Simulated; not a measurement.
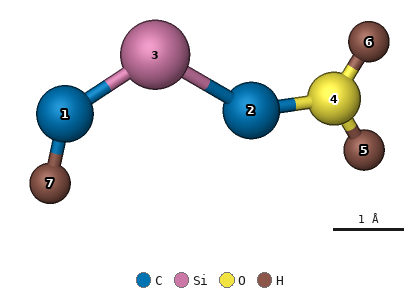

The input geometry (ball-and-stick view, seen at a tilt; atoms are numbered from 1 in the order of the input). Bond lengths as drawn: C–H 1.06 Å, C–O 1.29 Å, C–Si 1.58 to 1.83 Å and H–O 0.97 Å.

## Geometry relaxation, with input and output: C2H3OSi (charge +1)

System: C2H3OSi, charge +1.
Method: RKS PBE-D4/def2-SVP.

Figures and captions count atoms from 1; the log counts them from 0 in places.

**Input**
```yaml
crystal:
  periodic: [false, false, false]
  atoms:
    - {symbol: C, position_ang: [1.148503, -2.245307, 0.432550]}
    - {symbol: C, position_ang: [-0.138906, 0.320710, -0.132245]}
    - {symbol: Si, position_ang: [0.288476, -1.046857, 1.007406]}
    - {symbol: O, position_ang: [-0.756184, 1.449978, -0.232953]}
    - {symbol: H, position_ang: [-0.751509, 1.903569, -1.090352]}
    - {symbol: H, position_ang: [-1.231200, 1.888157, 0.490413]}
    - {symbol: H, position_ang: [1.534856, -2.397991, -0.542652]}
basis:
  gaussian: {orbitals: def2-SVP}
total_charge: 1
hamiltonian: {xc: pbe, dispersion: d4}
relax: {f_tol: 0.03, max_steps: 250}
```

Command:
```bash
dft run in.yaml --threads 2 --pin off --events-out ev --progress --plain --max-ram 4352MiB
```

**The program's output**
```
Functional definition: PBE
  name "PBE"
  cite "Perdew, Burke & Ernzerhof, Phys. Rev. Lett. 77, 3865 (1996) doi:10.1103/PhysRevLett.77.3865"
  parent pbe
  parameter kappa = 0.804
  parameter beta = 0.06672455060314922
  exchange = pbe_x(kappa = kappa, mu = beta*pi^2/3)
  correlation = pbe_c(beta = beta)
829 factors; their error is unknown
mean field evaluation 1: about -11986.3816 eV, gradient 1.0e2 eV
mean field evaluation 2: about -11852.4326 eV, gradient 1.5e2 eV
mean field evaluation 4: about -11997.1058 eV, gradient 6.8e1 eV
mean field evaluation 8: about -12010.9393 eV, gradient 3.4e1 eV
mean field evaluation 16: about -12014.9583 eV, gradient 6.1e-1 eV
mean field evaluation 32: about -12014.1099 eV, gradient 5.8e0 eV
mean field -12014.90696727 eV, -441.5396870509 hartree, gradient 1.9e-5 eV, S^2 0.000000; 3 other end points of the search recorded, 0 dependent functions left out
the calculation of the forces begins
reference -12014.90699615 eV, -441.5396881119 hartree; 18, 18 occupied and 57, 57 virtual orbitals, 829 factors
relax step   1: F+E_penalty+E_count = -12015.01851719 eV  Δ(F+E_penalty+E_count) = +0.000e0 eV  max|allowed force component| = 4.958e0 eV/Å  Δτ_max = 0.0000 Å  (120 SCF iters, accepted)
these checks for a lower state are left out or cut short: starts, cluster_reference, orbital_swaps, neighbouring_geometries, increment
829 factors; their error is unknown
mean field -12015.68952003 eV, -441.5684453341 hartree, gradient 1.0e-5 eV, S^2 0.000000; 0 other end points of the search recorded, 0 dependent functions left out
[... from here on the field's lines of each further geometry are left out, up to the last ...]
relax step   2: F+E_penalty+E_count = -12015.80036590 eV  Δ(F+E_penalty+E_count) = -7.818e-1 eV  max|allowed force component| = 2.241e0 eV/Å  Δτ_max = 0.1999 Å  (35 SCF iters, accepted)
relax step   3: F+E_penalty+E_count = -12016.19114948 eV  Δ(F+E_penalty+E_count) = -3.908e-1 eV  max|allowed force component| = 1.043e0 eV/Å  Δτ_max = 0.1951 Å  (42 SCF iters, accepted)
relax step   4: F+E_penalty+E_count = -12016.43408542 eV  Δ(F+E_penalty+E_count) = -2.429e-1 eV  max|allowed force component| = 1.433e0 eV/Å  Δτ_max = 0.1949 Å  (33 SCF iters, accepted)
relax step   5: F+E_penalty+E_count = -12016.71854063 eV  Δ(F+E_penalty+E_count) = -2.845e-1 eV  max|allowed force component| = 1.889e0 eV/Å  Δτ_max = 0.1976 Å  (38 SCF iters, accepted)
relax step   6: F+E_penalty+E_count = -12016.91199993 eV  Δ(F+E_penalty+E_count) = -1.935e-1 eV  max|allowed force component| = 2.296e0 eV/Å  Δτ_max = 0.1949 Å  (36 SCF iters, accepted)
relax step   7: F+E_penalty+E_count = -12016.98230832 eV  Δ(F+E_penalty+E_count) = -7.031e-2 eV  max|allowed force component| = 1.344e0 eV/Å  Δτ_max = 0.1998 Å  (38 SCF iters, accepted)
relax step   8: F+E_penalty+E_count = -12017.12973526 eV  Δ(F+E_penalty+E_count) = -1.474e-1 eV  max|allowed force component| = 8.200e-1 eV/Å  Δτ_max = 0.2000 Å  (39 SCF iters, accepted)
relax step   9: F+E_penalty+E_count = -12017.18088769 eV  Δ(F+E_penalty+E_count) = -5.115e-2 eV  max|allowed force component| = 7.284e-1 eV/Å  Δτ_max = 0.1423 Å  (33 SCF iters, accepted)
relax step  10: F+E_penalty+E_count = -12017.17888208 eV  Δ(F+E_penalty+E_count) = +2.006e-3 eV  max|allowed force component| = 3.837e-1 eV/Å  Δτ_max = 0.1484 Å  (40 SCF iters, rejected (line search))
relax step  11: F+E_penalty+E_count = -12017.18909741 eV  Δ(F+E_penalty+E_count) = -8.210e-3 eV  max|allowed force component| = 4.083e-1 eV/Å  Δτ_max = 0.0742 Å  (33 SCF iters, accepted)
relax step  12: F+E_penalty+E_count = -12017.17616938 eV  Δ(F+E_penalty+E_count) = +1.293e-2 eV  max|allowed force component| = 3.994e-1 eV/Å  Δτ_max = 0.0999 Å  (33 SCF iters, rejected (line search))
relax step  13: F+E_penalty+E_count = -12017.20794416 eV  Δ(F+E_penalty+E_count) = -1.885e-2 eV  max|allowed force component| = 3.111e-2 eV/Å  Δτ_max = 0.0416 Å  (33 SCF iters, accepted)
relax step  14: F+E_penalty+E_count = -12017.20821492 eV  Δ(F+E_penalty+E_count) = -2.708e-4 eV  max|allowed force component| = 3.009e-2 eV/Å  Δτ_max = 0.0121 Å  (34 SCF iters, accepted)
the calculation of the forces begins
reference -12017.09721239 eV, -441.6201770744 hartree; 18, 18 occupied and 57, 57 virtual orbitals, 829 factors
relax step  15: F+E_penalty+E_count = -12017.20834088 eV  Δ(F+E_penalty+E_count) = -1.260e-4 eV  max|allowed force component| = 1.888e-2 eV/Å  Δτ_max = 0.0062 Å  (34 SCF iters, accepted)
829 factors; their error is unknown
mean field evaluation 160: about -12014.4631 eV, gradient 2.8e1 eV
```

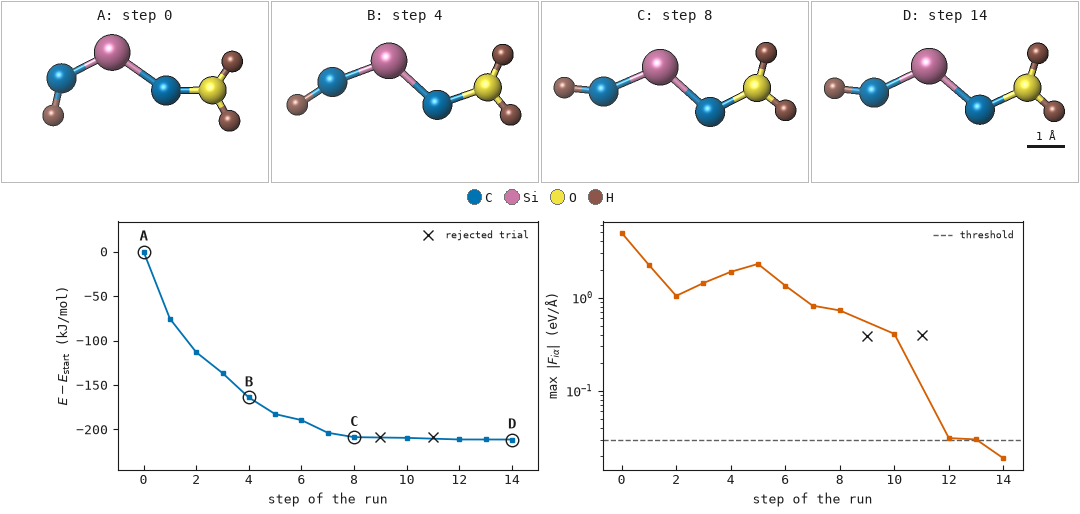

Frames of the relaxation (ball-and-stick view, seen at a tilt) above the curves, on which the letters mark them (the first geometry is step 0 here and step 1 in the log).

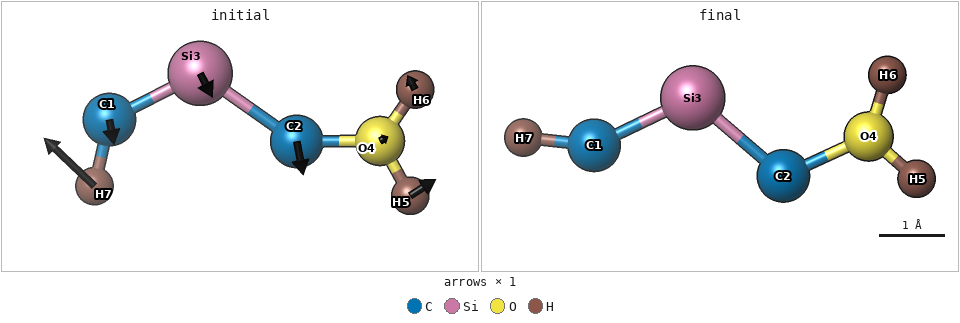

Before (left) and after (right) the relaxation, at one scale (ball-and-stick view, seen at a tilt). The black arrows give the displacements, at true length. The atom that moves furthest after the best rigid fit is H7 (1.09 Å). Largest moves by element: H 1.09 Å, C 0.54 Å, Si 0.43 Å, O 0.15 Å. Among the contacts that change: C2–O4 1.291 → 1.460 Å, C1–Si3 1.583 → 1.702 Å, C1–H7 1.060 → 1.103 Å, O4–H6 0.970 → 1.001 Å. Among the angles that change: Si3–C2–O4 144.5° → 114.4°, Si3–C1–H7 129.9° → 148.1°, C2–O4–H6 124.8° → 131.9°. After 14 geometry steps the energy has fallen by 211.3 kJ/mol. Largest force component: 5 eV/Å at the start, 0.019 eV/Å at the end. The line search rejected the trial steps at points 9, 11 (counted from 0) and went back. (Atoms are counted from 1 in the order of the input.)

```
mean field -12017.09718479 eV, -441.6201760600 hartree, gradient 8.6e-6 eV, S^2 0.000000; 2 other end points of the search recorded, 0 dependent functions left out
the calculation of the forces begins
reference -12017.09721239 eV, -441.6201770744 hartree; 18, 18 occupied and 57, 57 virtual orbitals, 829 factors
Total energy: -12017.20836848 eV, -441.6242619854 hartree
Atom 0 at     1.226845    -2.159188     0.019910 Å, force     0.011596    -0.015526    -0.008261 eV/Å
Atom 1 at    -0.046299     0.442548    -0.651032 Å, force    -0.013572     0.018878     0.009247 eV/Å
Atom 2 at     0.295875    -0.864616     0.614770 Å, force    -0.010810     0.013675     0.009783 eV/Å
Atom 3 at    -0.842434     1.564234    -0.160273 Å, force     0.004418    -0.005036    -0.005122 eV/Å
Atom 4 at    -1.019045     2.256495    -0.844761 Å, force    -0.000932     0.000111     0.002529 eV/Å
Atom 5 at    -1.239617     1.759906     0.737238 Å, force     0.006416    -0.006060    -0.009409 eV/Å
Atom 6 at     1.718710    -3.127120     0.216314 Å, force     0.002884    -0.006042     0.001234 eV/Å
Dipole moment:    -0.608655     0.890780     0.316365 e Å
```

**Trajectory as extended XYZ (Å, eV, eV/Å), 15 frames, from step=1 to step=15**
```
7
Properties=species:S:1:pos:R:3:forces:R:3 step=1 energy=-12015.01852
C     1.1485   -2.2453    0.4325    1.8553  -2.8967  -0.6795
C    -0.1389    0.3207   -0.1322    2.8490  -4.7941  -0.3015
Si    0.2885   -1.0469    1.0074   -3.1484   4.9581   1.0557
O    -0.7562    1.4500   -0.2330   -1.4643   2.0659   0.8851
H    -0.7515    1.9036   -1.0904    0.0304   0.5675  -1.1457
H    -1.2312    1.8882    0.4904   -1.1302   1.2676   1.2951
H     1.5349   -2.3980   -0.5427    1.0081  -1.1683  -1.1092
7
Properties=species:S:1:pos:R:3:forces:R:3 step=2 energy=-12015.80037
C     1.1609   -2.2821    0.4568    0.8776  -1.0604  -0.9118
C    -0.1141    0.3255   -0.2185    1.5117  -2.2409  -0.7098
Si    0.2760   -0.9870    0.9399   -1.2771   2.0978   0.2842
O    -0.7832    1.4911   -0.2221   -1.0964   1.3955   0.9378
H    -0.8057    1.9910   -1.0755    0.0131   0.0925  -0.2050
H    -1.2613    1.9065    0.5508   -0.3421   0.4482   0.2626
H     1.6214   -2.5729   -0.4994    0.3132  -0.7327   0.3420
7
Properties=species:S:1:pos:R:3:forces:R:3 step=3 energy=-12016.19115
C     1.1641   -2.2928    0.4594    0.2076   0.2018  -1.0431
C    -0.0808    0.3302   -0.3303    0.3954  -0.1586  -0.9640
Si    0.2661   -0.9224    0.8592    0.0445  -0.3326   0.4851
O    -0.8098    1.5246   -0.1999   -0.5522   0.6614   0.5431
H    -0.8559    2.0603   -1.0383   -0.0299  -0.0515   0.2032
H    -1.2823    1.9105    0.6062    0.0323   0.0289  -0.1725
H     1.6927   -2.7381   -0.4241   -0.0976  -0.3494   0.9483
7
Properties=species:S:1:pos:R:3:forces:R:3 step=4 energy=-12016.43409
C     1.1657   -2.2790    0.4240    0.2391   0.3799  -1.4325
C    -0.0628    0.3536   -0.4267    0.0427   0.3856  -0.8475
Si    0.2705   -0.8914    0.7969    0.2711  -0.8511   0.6916
O    -0.8340    1.5555   -0.1818   -0.1610   0.1380   0.2599
H    -0.9018    2.1207   -0.9970   -0.0525  -0.0271   0.2277
H    -1.2952    1.9088    0.6430    0.0820  -0.0625  -0.1624
H     1.7516   -2.8960   -0.3262   -0.4215   0.0372   1.2632
7
Properties=species:S:1:pos:R:3:forces:R:3 step=5 energy=-12016.71854
C     1.1616   -2.2203    0.3283    0.9848  -0.6623  -1.8886
C    -0.0443    0.3722   -0.5175   -0.0844   0.4726  -0.6206
Si    0.2655   -0.8647    0.7698    0.0484  -0.5647   0.8674
O    -0.8479    1.5706   -0.1663    0.1015  -0.1591  -0.0174
H    -0.9403    2.1669   -0.9537   -0.0567  -0.0049   0.1922
H    -1.2964    1.8906    0.6735    0.0623  -0.0838  -0.0531
H     1.7959   -3.0431   -0.2020   -1.0559   1.0021   1.5200
7
Properties=species:S:1:pos:R:3:forces:R:3 step=6 energy=-12016.91200
C     1.1613   -2.1417    0.1831    1.7007  -2.2506  -1.2472
C    -0.0258    0.3876   -0.6085   -0.1791   0.3499  -0.1036
Si    0.2552   -0.8361    0.7511   -0.0813  -0.1798   0.5674
O    -0.8467    1.5657   -0.1577    0.1164  -0.0388  -0.2768
H    -0.9772    2.2064   -0.9044   -0.0327  -0.0626   0.2116
H    -1.2778    1.8381    0.7065    0.0907  -0.1143  -0.0770
H     1.8050   -3.1478   -0.0379   -1.6148   2.2961   0.9255
7
Properties=species:S:1:pos:R:3:forces:R:3 step=7 energy=-12016.98231
C     1.1836   -2.1690    0.1678    1.0138  -1.3443  -0.8374
C    -0.0303    0.4127   -0.6442   -0.2627   1.1971  -1.3383
Si    0.3030   -0.8325    0.6133   -0.4393   0.1597   1.1659
O    -0.8304    1.5888   -0.2177   -0.1158  -0.3057   0.8452
H    -1.0869    2.3523   -0.8232    0.4229  -0.7855   0.0758
H    -1.1910    1.6632    0.7120   -0.1006   0.3684  -0.2850
H     1.7461   -3.1432    0.1242   -0.5181   0.7104   0.3739
7
Properties=species:S:1:pos:R:3:forces:R:3 step=8 energy=-12017.12974
C     1.2236   -2.1556    0.0290    0.5938  -0.8200  -0.2065
C     0.0485    0.4528   -0.6181   -0.2845   0.0503   0.1436
Si    0.2708   -0.9135    0.6334   -0.4431   0.8086   0.2287
O    -0.7810    1.5861   -0.1400   -0.7534   0.7775   0.0251
H    -1.1172    2.1933   -0.8611    0.5286  -0.3976   0.0505
H    -1.2658    1.8486    0.7165    0.4581  -0.5980  -0.1838
H     1.7150   -3.1394    0.1725   -0.0995   0.1792  -0.0577
7
Properties=species:S:1:pos:R:3:forces:R:3 step=9 energy=-12017.18089
C     1.2344   -2.1675    0.0551   -0.4203   0.5783  -0.0375
C    -0.0411    0.4506   -0.7148   -0.0424   0.0279   0.2287
Si    0.2784   -0.8453    0.5805    0.3421  -0.4717  -0.1241
O    -0.8290    1.5597   -0.1616   -0.3996   0.7284  -0.1923
H    -1.0467    2.2891   -0.8238    0.1972  -0.5949   0.4850
H    -1.2193    1.7213    0.7599    0.2088  -0.0996  -0.4596
H     1.7174   -3.1356    0.2368    0.1142  -0.1684   0.0999
7
Properties=species:S:1:pos:R:3:forces:R:3 step=10 energy=-12017.17888 accepted=F
C     1.2379   -2.1536    0.0125    0.1077   0.1001   0.0043
C    -0.0017    0.4660   -0.5726   -0.1002  -0.1096  -0.2423
Si    0.2523   -0.9088    0.6295   -0.0455   0.0625   0.0825
O    -0.9255    1.5237   -0.1796    0.0602   0.2046   0.3837
H    -1.0023    2.2240   -0.8751    0.0124   0.0250   0.0253
H    -1.1997    1.8440    0.7378   -0.0059  -0.1792  -0.2701
H     1.7329   -3.1231    0.1797   -0.0288  -0.1035   0.0166
7
Properties=species:S:1:pos:R:3:forces:R:3 step=11 energy=-12017.18910
C     1.2233   -2.1295   -0.0076   -0.2178   0.1145   0.3852
C    -0.0328    0.4315   -0.6685   -0.0097  -0.1023   0.2253
Si    0.2734   -0.8532    0.6464    0.3002  -0.2722  -0.4083
O    -0.8281    1.5455   -0.1661   -0.1802   0.3014   0.0046
H    -1.0213    2.2496   -0.8363    0.0313  -0.0546   0.0176
H    -1.2198    1.7293    0.7385    0.0390  -0.0171  -0.1007
H     1.6993   -3.1010    0.2257    0.0372   0.0303  -0.1237
7
Properties=species:S:1:pos:R:3:forces:R:3 step=12 energy=-12017.17617 accepted=F
C     1.1915   -2.1814    0.0483    0.2726  -0.1769  -0.2809
C    -0.1141    0.3963   -0.6223    0.0347   0.3127  -0.3994
Si    0.3440   -0.8464    0.6451   -0.2135   0.0545   0.3911
O    -0.8384    1.5780   -0.1628    0.0675  -0.2265   0.1377
H    -0.9566    2.2821   -0.8476   -0.0500  -0.0773  -0.0659
H    -1.2902    1.7656    0.7072    0.0082   0.0840   0.0995
H     1.7578   -3.1220    0.1643   -0.1195   0.0296   0.1177
7
Properties=species:S:1:pos:R:3:forces:R:3 step=13 energy=-12017.20794
C     1.2219   -2.1544    0.0252    0.0259  -0.0208  -0.0158
C    -0.0458    0.4372   -0.6426   -0.0080   0.0229  -0.0311
Si    0.2914   -0.8641    0.6304   -0.0003  -0.0142   0.0161
O    -0.8450    1.5605   -0.1634    0.0089   0.0030  -0.0016
H    -1.0122    2.2533   -0.8501   -0.0012  -0.0115   0.0126
H    -1.2386    1.7626    0.7338   -0.0089   0.0089   0.0048
H     1.7224   -3.1228    0.1989   -0.0164   0.0117   0.0150
7
Properties=species:S:1:pos:R:3:forces:R:3 step=14 energy=-12017.20822
C     1.2255   -2.1571    0.0245    0.0001  -0.0095  -0.0137
C    -0.0463    0.4420   -0.6526    0.0072  -0.0208   0.0301
Si    0.2922   -0.8639    0.6195    0.0029   0.0086  -0.0153
O    -0.8402    1.5639   -0.1606   -0.0070   0.0121  -0.0153
H    -1.0189    2.2553   -0.8454   -0.0023   0.0048   0.0017
H    -1.2382    1.7581    0.7365    0.0004  -0.0013   0.0033
H     1.7200   -3.1260    0.2103   -0.0013   0.0061   0.0091
7
Properties=species:S:1:pos:R:3:forces:R:3 step=15 energy=-12017.20834
C     1.2268   -2.1592    0.0199    0.0116  -0.0155  -0.0083
C    -0.0463    0.4425   -0.6510   -0.0136   0.0189   0.0092
Si    0.2959   -0.8646    0.6148   -0.0108   0.0137   0.0098
O    -0.8424    1.5642   -0.1603    0.0044  -0.0050  -0.0051
H    -1.0190    2.2565   -0.8448   -0.0009   0.0001   0.0025
H    -1.2396    1.7599    0.7372    0.0064  -0.0061  -0.0094
H     1.7187   -3.1271    0.2163    0.0029  -0.0060   0.0012
```

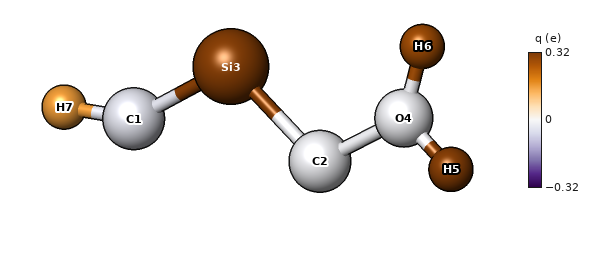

Mulliken charges, as the colour of each atom (ball-and-stick view, seen at a tilt; atoms are numbered from 1 in the order of the input). By element: C −0.04 to −0.01, Si +0.31, O −0.01 and H +0.16 to +0.31 e.

**Results in brief**

| quantity | value |
| --- | --- |
| outcome | converged |
| total energy | −12017.2084 eV |
| mean-field energy | −12017.0972 eV |
| dispersion energy | −0.1112 eV |
| SCF solution under orbital rotations | stable |
| largest force (length of the vector) at the end | 0.025 eV/Å |
| hardware | 2 threads of Arm Neoverse V1, 95 GiB of memory available, shared host |
| wall time | 20 s (CPU time 36 s) |
| peak memory | 0.14 GiB |
